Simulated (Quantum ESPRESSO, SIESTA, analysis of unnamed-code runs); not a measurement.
# B_Si in SiC (F-43m): how far do the levels depend on the basis and the program? (SIESTA and Quantum ESPRESSO), part 2 of 3

Question: at which Fermi levels does B_Si in SiC (F-43m) change its charge, and how much of the answer depends on the basis and the program? The model is a cell of 54 host atoms with 1 Si taken out and 1 B put in.

SIESTA and Quantum ESPRESSO ; SIESTA numerical-orbital DFT, PBEsol, DZP basis, PseudoDojo 0.4.1 potentials converted to PSML; charged supercells in a uniform background, point-charge correction with alignment at far sites.

So far. Step 2 (Band edges): The gap at this level is 1.23 eV.

## Step 3: Relaxing each charge state

Level of this step: SIESTA numerical-orbital DFT, PBEsol, DZP basis, PseudoDojo 0.4.1 potentials converted to PSML; relaxation of all atoms of a defect supercell (SIESTA).

Each state starts from the atoms near the defect displaced at random, so that no symmetry of the ideal site is imposed. An odd electron count needs spin polarisation, and the total moment is held fixed to keep the state apart from its neighbours in spin. Charge 0 is shown in full.

Contents of defect.fdf:

```
SystemName                      Si26BC27
SystemLabel                     defect
NumberOfSpecies                 3
NumberOfAtoms                   54
%block ChemicalSpeciesLabel
  1   14 Si
  2    6 C
  3    5 B
%endblock ChemicalSpeciesLabel
LatticeConstant                 1.0 Ang
%block LatticeVectors
     0.000003000     6.564408000     6.564408000
     6.564408000     0.000003000     6.564408000
     6.564408000     6.564408000     0.000003000
%endblock LatticeVectors
AtomicCoordinatesFormat         Fractional
%block AtomicCoordinatesAndAtomicSpecies
     0.004177471    -0.006203456     0.000912384  1
     0.083332324     0.083332324     0.083332324  2
    -0.005093492     0.003740403     0.331082787  1
     0.087699013     0.078993915     0.413479293  2
     0.005617681    -0.003478848     0.663142018  1
     0.083090404     0.077198060     0.753169854  2
     0.004078019     0.327199112     0.001934263  1
     0.080511606     0.422628494     0.079574043  2
     0.000001066     0.333334400     0.333334400  1
     0.083332324     0.416665657     0.416665657  2
     0.000001066     0.333334400     0.666667733  1
     0.084073157     0.417290101     0.754614720  2
    -0.006065737     0.666417893     0.003933237  1
     0.087072014     0.745920697     0.087198996  2
     0.000001066     0.666667733     0.333334400  1
     0.088253644     0.744245854     0.416661886  2
    -0.001296142     0.661394949     0.668088760  1
     0.085745874     0.743853635     0.753796524  2
     0.333334400     0.000001066     0.000001066  1
     0.416665657     0.083332324     0.083332324  2
     0.328491125    -0.002547828     0.337638733  1
     0.420398765     0.085860644     0.410527871  2
     0.334499350     0.005722160     0.662893531  1
     0.416665657     0.083332324     0.749998991  2
     0.334663288     0.338645501    -0.001587213  1
     0.417839453     0.421315150     0.077415245  2
     0.333334400     0.333334400     0.333334400  1
     0.414074867     0.412866225     0.422728768  2
     0.336162996     0.326913534     0.667383241  1
     0.410200737     0.418331107     0.751416433  2
     0.333494562     0.665520741    -0.004805895  1
     0.416665657     0.749998991     0.083332324  2
     0.327501823     0.671460323     0.333360662  1
     0.410305094     0.750497105     0.419849018  2
     0.331847397     0.666163931     0.662487738  3
     0.410465038     0.751770317     0.754033198  2
     0.666667733     0.000001066     0.000001066  1
     0.749998991     0.083332324     0.083332324  2
     0.662375213     0.001808404     0.330500480  1
     0.749998991     0.083332324     0.416665657  2
     0.666667733     0.000001066     0.666667733  1
     0.749998991     0.083332324     0.749998991  2
     0.662423970     0.332659729     0.006165415  1
     0.749998991     0.416665657     0.083332324  2
     0.665051852     0.339706353     0.332277954  1
     0.749969461     0.416944618     0.421921757  2
     0.663293576     0.338616690     0.668621257  1
     0.753523422     0.416246543     0.752951738  2
     0.666667733     0.666667733     0.000001066  1
     0.749998991     0.749998991     0.083332324  2
     0.660926631     0.665553692     0.336363011  1
     0.743810987     0.753009530     0.419929699  2
     0.668318472     0.667873294     0.660251666  1
     0.749998991     0.749998991     0.749998991  2
%endblock AtomicCoordinatesAndAtomicSpecies
%block kgrid.MonkhorstPack
    2   0   0  0.50
    0   2   0  0.50
    0   0   2  0.50
%endblock kgrid.MonkhorstPack
XC.Functional                   GGA
XC.Authors                      PBEsol
PAO.BasisSize                   DZP
PAO.EnergyShift                 0.005 Ry
Mesh.Cutoff                     300 Ry
Spin                            polarized
%block DM.InitSpin
    18   0.200
    30   0.200
    34   0.200
    35   0.200
    36   0.200
%endblock DM.InitSpin
Spin.Fix                        true
Spin.Total                      1.0
OccupationFunction              FD
ElectronicTemperature           0.01 eV
MaxSCFIterations                150
SCF.MustConverge                true
SCF.Mixer.Method                Pulay
SCF.Mixer.Weight                0.1
SCF.Mixer.History               10
SCF.DM.Tolerance                3.0e-4
SCF.H.Tolerance                 3.0e-3 eV
WriteForces                     true
Charge.Mulliken                 end
SaveRho                         true
SaveElectrostaticPotential      true
Charge.Hirshfeld                end
Charge.Voronoi                  end
MD.TypeOfRun                    Broyden
MD.Steps                        90
MD.MaxForceTol                  0.04 eV/Ang
MD.MaxDispl                     0.15 Ang
WriteCoorStep                   true
AtomCoorFormatOut               Fractional
```

Run with:

```bash
> OMP_NUM_THREADS=1 siesta defect.fdf > defect.out
```

Log:

```text
Version         : 5.4.2

                           ***********************
                           *  WELCOME TO SIESTA  *
                           ***********************

[...]
reinit: Reading from file defect.fdf

reinit: -----------------------------------------------------------------------
reinit: System Name: Si26BC27
reinit: -----------------------------------------------------------------------
reinit: System Label: defect
reinit: -----------------------------------------------------------------------

[...]
initatom: Reading input for the pseudopotentials and atomic orbitals ----------
Species number:   1 Atomic number:   14 Label: Si
Species number:   2 Atomic number:    6 Label: C
Species number:   3 Atomic number:    5 Label: B

[... pseudopotential checks and orbital generation ...]

prinput: Basis input

PAO.BasisType split

%block ChemicalSpeciesLabel
    1   14 Si                      # Species index, atomic number, species label
    2    6 C                       # Species index, atomic number, species label
    3    5 B                       # Species index, atomic number, species label
%endblock ChemicalSpeciesLabel

%block PAO.Basis                 # Define Basis set
# WARNING: This information might be incomplete!
Si                    2                    # Species label, number of l-shells
 n=3   0   2                         # n, l, Nzeta
   5.819      3.988
   1.000      1.000
 n=3   1   2 P   1                   # n, l, Nzeta, Polarization, NzetaPol
   7.489      5.207
   1.000      1.000
C                     2                    # Species label, number of l-shells
 n=2   0   2                         # n, l, Nzeta
   4.859      3.157
   1.000      1.000
 n=2   1   2 P   1                   # n, l, Nzeta, Polarization, NzetaPol
   5.984      3.889
   1.000      1.000
B                     2                    # Species label, number of l-shells
 n=2   0   2                         # n, l, Nzeta
   5.715      3.824
   1.000      1.000
 n=2   1   2 P   1                   # n, l, Nzeta, Polarization, NzetaPol
[...]
%endblock PAO.Basis

prinput: ----------------------------------------------------------------------

coor:   Atomic-coordinates input format  =     Fractional

[...]
siesta: System type = bulk

initatomlists: Number of atoms, orbitals, and projectors:     54   702   692

[... echo of the settings ...]

siesta: k-grid: Number of k-points = 4
siesta: k-points from Monkhorst-Pack grid
siesta: k-cutoff (effective) =     9.283 Ang
siesta: k-point supercell and displacements
siesta: k-grid:     2     0     0      0.500
siesta: k-grid:     0     2     0      0.500
siesta: k-grid:     0     0     2      0.500

diag: Algorithm                                     = D&C
diag: Absolute tolerance                            =  0.100E-15
diag: Orthogonalization factor                      =  0.100E-05

superc: Internal auxiliary supercell:     3 x     3 x     3  =      27
superc: Number of atoms, orbitals, and projectors:   1458  18954  18684

                     ====================================
                        Begin Broyden opt. move =      0
                     ====================================

[...]
superc: Internal auxiliary supercell:     3 x     3 x     3  =      27
superc: Number of atoms, orbitals, and projectors:   1458  18954  18684

outcell: Unit cell vectors (Ang):
        0.000003    6.564408    6.564408
        6.564408    0.000003    6.564408
        6.564408    6.564408    0.000003

outcell: Cell vector modules (Ang)   :    9.283475    9.283475    9.283475
outcell: Cell angles (23,13,12) (deg):     60.0000     60.0000     60.0000
outcell: Cell volume (Ang**3)        :    565.7394
[...]
Initializing Density Matrix...

[...]
DM filled with atomic data (user-defined):

InitMesh: MESH = 80 x 80 x 80 = 512000
InitMesh: Mesh cutoff (required, used) =   300.000   307.859 Ry

[...]
iscf     Eharris(eV)        E_KS(eV)     FreeEng(eV)     dDmax     Ef_up Ef_dn(eV) dHmax(eV)
   scf:    1    -7189.514552    -7440.835218    -7440.839526  0.903708 -8.147540 -8.510586  6.305756
[...]
scf:    2    -7478.091514    -7460.237654    -7460.242110  0.029614 -7.753873 -8.124472  4.682115
[...]
scf:    3    -7498.025857    -7486.791752    -7486.796271  0.092956 -6.542609 -6.943353  0.563388
[...]
scf:    4    -7486.923326    -7486.888678    -7486.892795  0.006651 -6.484448 -6.893102  0.343298
[...]
scf:    5    -7486.897604    -7486.893780    -7486.897988  0.000855 -6.477593 -6.885045  0.266826
[...]
scf:    6    -7486.943449    -7486.920986    -7486.925270  0.004012 -6.456510 -6.861923  0.053670
[...]
scf:    7    -7486.932510    -7486.927163    -7486.931340  0.001795 -6.446124 -6.850773  0.037107
[...]
scf:    8    -7486.929686    -7486.928560    -7486.932679  0.000963 -6.443322 -6.847568  0.013561
[...]
scf:    9    -7486.928836    -7486.928710    -7486.932808  0.000227 -6.442608 -6.846746  0.012214
[...]
scf:   10    -7486.928938    -7486.928832    -7486.932900  0.000405 -6.442776 -6.846962  0.005639
[...]
spin moment: {S} , |S| = {        0.0        0.0    1.00000 }     1.00000

SCF Convergence by DM+H criterion
[...]
DM extrapolation coefficients:
1   1.00000
New DM after history re-use:

[...]
iscf     Eharris(eV)        E_KS(eV)     FreeEng(eV)     dDmax     Ef_up Ef_dn(eV) dHmax(eV)
   scf:    1    -7488.404993    -7488.405470    -7488.410236  0.008175 -6.461083 -6.817165  0.071210
[...]
scf:    2    -7488.380833    -7488.398113    -7488.402878  0.001511 -6.468108 -6.823868  0.282709
[...]
scf:    3    -7488.407583    -7488.406003    -7488.410769  0.001200 -6.463109 -6.818557  0.003692
[...]
scf:    4    -7488.406015    -7488.406010    -7488.410776  0.000024 -6.463127 -6.818528  0.001501
     spin moment: {S} , |S| = {        0.0        0.0    1.00000 }     1.00000

SCF Convergence by DM+H criterion
[...]
SCF cycle converged after 4 iterations

[...]
siesta: E_KS(eV) =            -7488.4060

siesta: Atomic forces (eV/Ang):
     1    0.020104   -0.011989    0.000674
     2    0.016007   -0.007822    0.004289
     3    0.009795    0.004905    0.012162
     4    0.009747    0.005102    0.011265
     5    0.027810   -0.009228    0.005036
     6    0.029577   -0.008995    0.004979
     7    0.001358   -0.024665    0.008757
     8   -0.011232   -0.010048    0.006027
     9   -0.012176   -0.010321    0.010936
    10   -0.004546   -0.010036    0.007581
[...]
50   -0.013610   -0.009174    0.002336
    51   -0.026078    0.015354    0.019386
    52   -0.011846    0.024681    0.003601
    53   -0.005550    0.016322    0.006135
    54    0.007660    0.004120    0.000332
   Tot   -0.000297   -0.002540   -0.000702
   Max    0.032965
   Res    0.013679    sqrt( Sum f_i^2 / 3N )
   Max    0.032965    constrained

Stress tensor Voigt[x,y,z,yz,xz,xy] (kbar):       25.84       25.91       25.69       -2.58       -2.53       -2.71
[...]
outcoor: Relaxed atomic coordinates (fractional):
    0.00025925   -0.00081630   -0.00005732   1       1  Si
    0.08324115    0.08244721    0.08354992   2       2  C
   -0.00037624   -0.00086235    0.33387154   1       3  Si
    0.08253590    0.08274240    0.41690597   2       4  C
    0.00349534   -0.00485868    0.66729254   1       5  Si
    0.08336098    0.08232929    0.74989360   2       6  C
    0.00008579    0.33274858    0.00068675   1       7  Si
    0.08273428    0.41620454    0.08409882   2       8  C
   -0.00082617    0.33303496    0.33433520   1       9  Si
    0.08259034    0.41612019    0.41726482   2      10  C
   -0.00006032    0.33260521    0.66752960   1      11  Si
    0.08308885    0.41545253    0.75077184   2      12  C
    0.00270143    0.66664916   -0.00333807   1      13  Si
    0.08271626    0.74920865    0.08363071   2      14  C
   -0.00103952    0.66638930    0.33392726   1      15  Si
    0.08205673    0.74917447    0.41724621   2      16  C
    0.00312694    0.66600222    0.66776031   1      17  Si
    0.09855985    0.74361148    0.74507951   2      18  C
    0.33367219   -0.00029964   -0.00021503   1      19  Si
    0.41595558    0.08378115    0.08333202   2      20  C
[...]
0.33311687    0.66749397    0.66762928   3      35  B
[...]
0.66577160    0.33378888    0.33434250   1      45  Si
    0.74887948    0.41695548    0.41760758   2      46  C
    0.66208482    0.33712065    0.66794924   1      47  Si
    0.74963081    0.41668696    0.75044936   2      48  C
    0.66600023    0.66701704    0.00037138   1      49  Si
    0.74922680    0.74979911    0.08414709   2      50  C
    0.66106783    0.66744970    0.33766930   1      51  Si
    0.74866444    0.75025366    0.41683935   2      52  C
    0.66189657    0.66724078    0.66733506   1      53  Si
    0.74958449    0.74938842    0.74998355   2      54  C

[...]
siesta: Final energy (eV):
siesta:  Band Struct. =   -2710.076179
siesta:       Kinetic =    4216.763136
siesta:       Hartree =     836.955257
[...]
siesta:         Exch. =   -2427.031077
siesta:         Corr. =    -302.768473
[...]
siesta:   Exch.-corr. =   -2729.799549
siesta:  Ion-electron =   -5636.621357
siesta:       Ion-ion =   -4175.703496
[...]
siesta:         Total =   -7488.406010
siesta:      Fermi_up =      -6.463127
siesta:      Fermi_dn =      -6.818528

siesta: Stress tensor (static) (eV/Ang**3):
siesta:     0.016130   -0.001689   -0.001579
siesta:    -0.001689    0.016169   -0.001610
siesta:    -0.001579   -0.001611    0.016035

siesta: Cell volume =        565.739362 Ang**3

siesta: Pressure (static):
siesta:                Solid            Molecule  Units
siesta:          -0.00017547         -0.00017504  Ry/Bohr**3
siesta:          -0.01611132         -0.01607182  eV/Ang**3
siesta:         -25.81318774        -25.74989381  kBar

[...]
mulliken: Qtot =      108.000

[...]
mulliken: Qtot =      107.000

Mulliken Atomic Populations:
Atom #   charge [q] valence [e]      Sz [e]  Species
     1    -0.107860    4.107860    0.003580  Si
     2     0.115821    3.884179    0.017347  C
     3    -0.107779    4.107779    0.003222  Si
     4     0.113559    3.886441    0.029424  C
     5    -0.086398    4.086398    0.009262  Si
     6     0.112779    3.887221    0.026255  C
     7    -0.107920    4.107920    0.003180  Si
     8     0.113056    3.886944    0.029216  C
     9    -0.123087    4.123087    0.008359  Si
    10     0.121625    3.878375    0.021548  C
    11    -0.122553    4.122553    0.007518  Si
    12     0.112781    3.887219    0.023118  C
    13    -0.086958    4.086958    0.009014  Si
    14     0.112707    3.887293    0.025672  C
    15    -0.122789    4.122789    0.007527  Si
    16     0.112772    3.887228    0.022858  C
    17    -0.088882    4.088882    0.005083  Si
    18     0.132307    3.867693    0.061784  C
    19    -0.128594    4.128594    0.003528  Si
    20     0.115895    3.884105    0.033398  C
[...]
35    -0.463523    3.463523    0.019697  B
[...]
45    -0.107674    4.107674    0.003194  Si
    46     0.113261    3.886739    0.029279  C
    47    -0.086845    4.086845    0.009074  Si
    48     0.112588    3.887412    0.026074  C
    49    -0.128948    4.128948    0.003523  Si
    50     0.115937    3.884063    0.033067  C
    51    -0.086517    4.086517    0.009194  Si
    52     0.112606    3.887394    0.025891  C
    53    -0.087982    4.087982    0.008914  Si
    54     0.116056    3.883944    0.026875  C
 Total     0.000000                1.000000

[...]
Job completed
```

The steps and moves of this run count from the displaced start.

Step by step:

| step | energy less that of the first step (eV) | largest force (eV/Å) |
| --- | --- | --- |
| 0 | 0.0000 | 2.7462 |
| 1 | -1.0729 | 1.6263 |
| 2 | -1.3433 | 0.9474 |
| 3 | -1.4492 | 0.2462 |
| 4 | -1.4667 | 0.1018 |
| 5 | -1.4725 | 0.0630 |
| 6 | -1.4771 | 0.0359 |

The atoms that moved most (Å):

| atom | dx | dy | dz | length |
| --- | --- | --- | --- | --- |
| C36 | -0.116 | -0.069 | -0.052 | 0.145 |
| C30 | 0.051 | -0.041 | 0.097 | 0.117 |
| C18 | -0.059 | 0.027 | 0.083 | 0.105 |
| C34 | 0.048 | 0.081 | -0.043 | 0.104 |
| Si23 | -0.041 | 0.019 | -0.069 | 0.083 |
| Si29 | 0.065 | -0.017 | 0.047 | 0.082 |
| Si13 | -0.046 | 0.010 | 0.059 | 0.076 |
| Si17 | 0.028 | 0.027 | 0.059 | 0.071 |

Neighbours of B35 at the end:

| atom | distance (Å) |
| --- | --- |
| C36 | 1.743 |
| C18 | 1.778 |
| C34 | 1.779 |
| C30 | 1.779 |
| Si31 | 3.045 |
| Si23 | 3.047 |
| Si53 | 3.050 |
| Si5 | 3.051 |
| Si51 | 3.054 |
| Si25 | 3.058 |
| Si47 | 3.061 |
| Si13 | 3.061 |
| Si21 | 3.061 |
| Si17 | 3.070 |
| Si29 | 3.070 |
| Si33 | 3.072 |

Energies on the run's own zero. States near gap, by row:

| spin | k | band | energy (eV) | filled by count |
| --- | --- | --- | --- | --- |
| up | 0 | 104 | -7.373 | 1 |
| up | 0 | 105 | -7.297 | 1 |
| up | 0 | 106 | -7.296 | 1 |
| up | 0 | 107 | -6.749 | 1 |
| up | 0 | 108 | -6.748 | 1 |
| up | 0 | 109 | -4.367 | 0 |
| up | 0 | 110 | -4.366 | 0 |
| up | 0 | 111 | -4.341 | 0 |
| up | 0 | 112 | -3.642 | 0 |
| up | 1 | 104 | -7.469 | 1 |
| up | 1 | 105 | -7.461 | 1 |
| up | 1 | 106 | -7.329 | 1 |
| up | 1 | 107 | -7.107 | 1 |
| up | 1 | 108 | -6.876 | 1 |
| up | 1 | 109 | -4.959 | 0 |
| up | 1 | 110 | -3.76 | 0 |
| up | 1 | 111 | -3.743 | 0 |
| up | 1 | 112 | -3.213 | 0 |
| down | 0 | 103 | -7.446 | 1 |
| down | 0 | 104 | -7.347 | 1 |
| down | 0 | 105 | -7.245 | 1 |
| down | 0 | 106 | -7.243 | 1 |
| down | 0 | 107 | -6.684 | 1 |
| down | 0 | 108 | -6.681 | 0 |
| down | 0 | 109 | -4.359 | 0 |
| down | 0 | 110 | -4.358 | 0 |
| down | 0 | 111 | -4.334 | 0 |
| down | 1 | 103 | -7.483 | 1 |
| down | 1 | 104 | -7.429 | 1 |
| down | 1 | 105 | -7.424 | 1 |
| down | 1 | 106 | -7.268 | 1 |
| down | 1 | 107 | -7.083 | 1 |
| down | 1 | 108 | -6.812 | 0 |
| down | 1 | 109 | -4.951 | 0 |
| down | 1 | 110 | -3.747 | 0 |
| down | 1 | 111 | -3.73 | 0 |

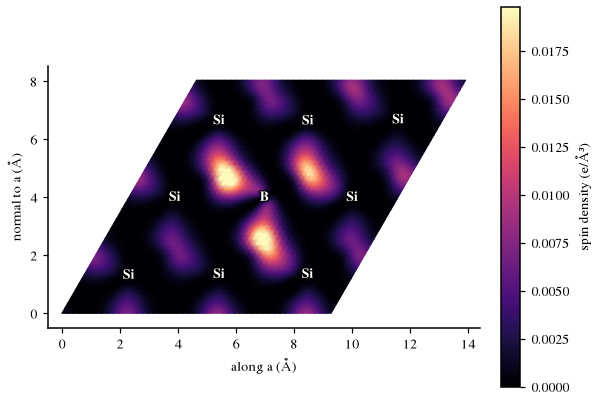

Spin density in the ac plane at fractional y = 0.667, through the centre, with atoms of Si and B within 0.45 Å of it.

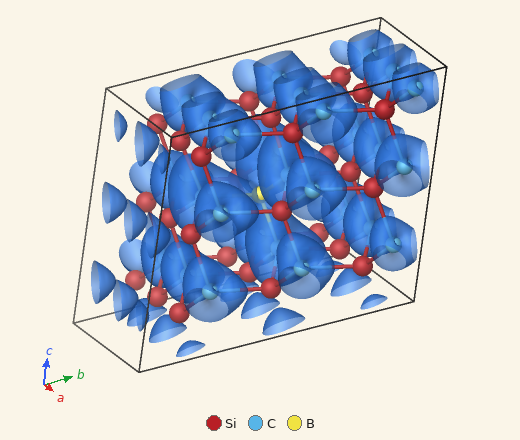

Surface of spin density = 0.0038 e/Å³, which holds about 70 % of the integral of its size.

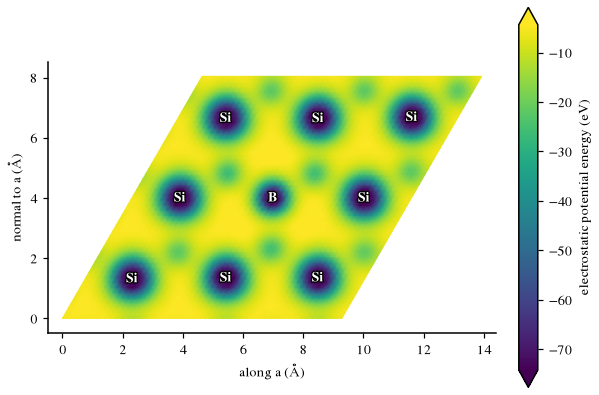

Electrostatic potential energy in the ac plane at fractional y = 0.667, through the centre, with atoms of Si and B within 0.45 Å of it. With pseudopotentials it is smooth inside the atoms' cores, unlike the true potential.

The states that were run, at 2×2×2 shifted by half a step, on 1 MPI rank of Arm Neoverse V2, shared host:

| charge | moment (μB) | outcome | structures computed | largest displacement of a host atom from its site (Å) | lowest empty less highest filled level (eV) |
| --- | --- | --- | --- | --- | --- |
| −1 | 0 | converged | 7 | 0.13 | 1.72 |
| 0 | 1 | converged | 7 | 0.14 | -0.13 |

At charge 0 filled and empty levels, counted over both spins and all k-points, touch or overlap: the last carrier shares a level or a band, or the held moment keeps an electron of one spin above an empty level of the other.

Against the host's sites the lattice moves most at charge 0 (0.14 Å); the smallest move among the states is 0.13 Å.

[end of part 2 of 3]

[Logs are printed without paths, hosts, clocks, repeated set-up lines and the standing remarks that a program may print on its own settings, such as how far it seeks lower states.]

[Hosts, paths, dates, database ids (printed as entryN), source tags and the programs' standing remarks are cut or masked in the printed files.]

[For some hosts the program warned that the k-mesh of the response run may be too coarse for force constants and the static dielectric constant; such warnings are not shown here.]

[Charge tables in the logs are Mulliken or Hirshfeld populations, whose sizes and signs can differ; where basis functions stand at a vacancy, SIESTA counts their charge against the missing atom's valence.]

[In relaxation paths of CP2K, step 0 can be the structure after the first move, since the trajectory file begins there, and the last row can be the final structure solved once more.]

[This study's Quantum ESPRESSO runs used version 7.5.]
